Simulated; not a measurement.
# AlHgO2: one candidate of a structure search

Where does this trial cell of AlHgO2 go when cell and atoms are let free?

Computed with an electronic-structure code (DFT PBE, scalar-relativistic, plane waves, PAW, unless a step's input says otherwise).

**1. Starting point**

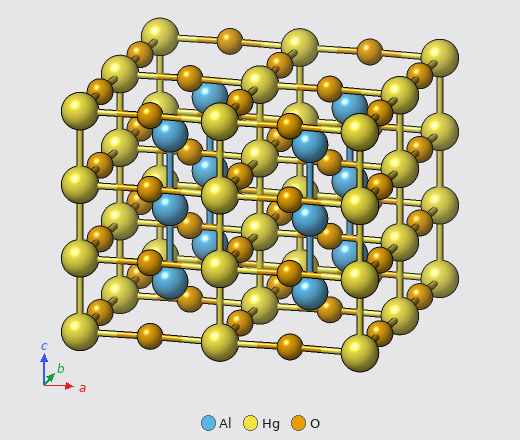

Start, viewed slightly off an axis; aluminium blue, mercury yellow, oxygen amber. 2×2×3 cells are drawn. Atoms on the faces are drawn again on the opposite ones.

As a file:

```cif
data_structure
_symmetry_space_group_name_H-M 'P4mm'
_symmetry_Int_Tables_number 99
_cell_length_a 4.2425
_cell_length_b 4.2425
_cell_length_c 2.2255
_cell_angle_alpha 90.000
_cell_angle_beta 90.000
_cell_angle_gamma 90.000
_cell_volume 40.06
loop_
_atom_site_label
_atom_site_type_symbol
_atom_site_symmetry_multiplicity
_atom_site_Wyckoff_symbol
_atom_site_fract_x
_atom_site_fract_y
_atom_site_fract_z
_atom_site_occupancy
Al1 Al 1 b 0.50000 0.50000 0.50574 1
Hg1 Hg 1 a 0.00000 0.00000 0.00000 1
O1 O 2 c 0.00000 0.50000 0.01148 1
```

A structure generator made this guess: Al between sheets of the FeO2 type, stage 1 (P4mm, No. 99). The dimensions are guesses.

**2. Probe: one point on a coarse mesh**

input.yaml

```yaml
crystal:
  lattice:
    - [4.24254231, 0.0, 0.0]
    - [0.0, 4.24254231, 0.0]
    - [0.0, 0.0, 2.22554356]
  atoms:
    - { symbol: Al, position: [0.5, 0.5, 0.50573872] }
    - { symbol: Hg, position: [0.0, 0.0, 0.0] }
    - { symbol: O, position: [0.0, 0.5, 0.01147745] }
    - { symbol: O, position: [0.5, 0.0, 0.01147745] }
basis:
  ecutwfc: 420
kpoints:
  mp_grid: { grid: [4, 4, 8] }
hamiltonian:
  xc: pbe
scf:
  occupations: { method: gaussian, width: 0.1 }
  lower_state_search: "off"
output:
  forces: true
  stress: true
  eigenvalues: true
```

Command:

```console
dft run input.yaml --threads 1 --pin off --max-ram 2048MiB --backend cpu --events-out ev --progress --plain --runs-dir out
```

Standard output, shortened:

```text
[...]
SCF converged after 7 iterations
Free energy (F): -15476.850697 eV
[...]
E sigma→0 (E₀):  -15476.844944 eV
Entropy (-TS):   -0.011507 eV (-2.877 meV/atom)
Fermi energy:    16.784410 eV
[...]
--- Forces (eV/Å), atoms counted from 1 ---
  atom   1  Al    -0.00000000     0.00000000    -0.02074721
  atom   2  Hg    -0.00000000     0.00000000    -0.12794784
  atom   3  O      0.00000000     0.00000000     0.07432556
  atom   4  O      0.00000000     0.00000000     0.07432556
[...]
--- Stress (GPa, compression-positive) ---
       38.035119       0.000000       0.000000
        0.000000      38.035119       0.000000
        0.000000       0.000000     177.094838
  P = ⅓ Tr σ = 84.3884 GPa (843.884 kbar)
--- Band table (eV; the first three rows and the last of 30) ---
  k-point 0: bands = ["-99.4858", "-47.9062", "-47.9062", "-47.7088", "-4.4375", "-3.3862", "3.0623", "7.9075", "8.6262", "8.6262", "9.7401", "10.7590", "10.7590", "11.4614", "11.5587", "11.5587", "13.8471", "16.4130", "16.6697", "23.1873", "23.1873", "24.8363"]
[...]
```

It took 3.4 s on 1 thread of Arm Neoverse V2, shared host; peak memory 0.3 GiB.

From the probe: pressure 84.4 GPa, largest force 0.13 eV/Å, gap on this mesh none (metal). A guess like this is first relaxed loosely on the coarse mesh.

(Part 1 of 4 ends here.)
